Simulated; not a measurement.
# How the magnetic order of CrIr₃ melts

CrIr₃ (space group Pm3̄m, No. 221), a = 3.814 Å. Classical Heisenberg spins (512 of them), simulated by Monte Carlo with exchange couplings computed with PBE.

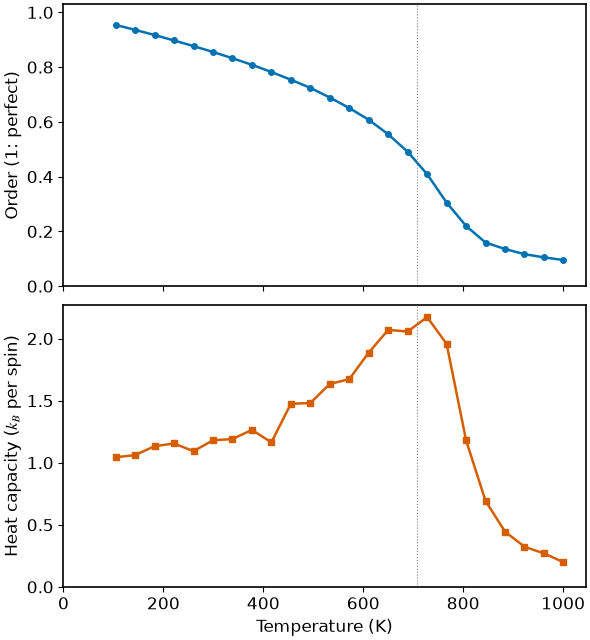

The heat capacity peaks near 709 K, where the ferromagnetic order breaks down. Mean-field theory with the same couplings puts the transition at 895 K, about 30 % higher, because it leaves out the fluctuations of neighbouring spins. Couplings and temperature belong to the order that was computed; the real material may order differently. Above the peak a little order remains because the simulated piece of crystal is finite, and the scatter of the points is statistical. Towards low temperature the heat capacity tends to one k_B per spin, not to zero: the spins are classical vectors.

The structure is taken as given: this run doesn't tell whether it is the form that the compound takes at room conditions.

Cost of the run (SCF, exchange couplings and bands, from a saved state, PBE, spin-polarised, CrIr3, 4 atoms, k-mesh 10×10×10, cutoff 420 eV): 13 min of wall time on 2 threads of Arm Neoverse V2, shared host. The earlier runs whose files it reads are not counted.
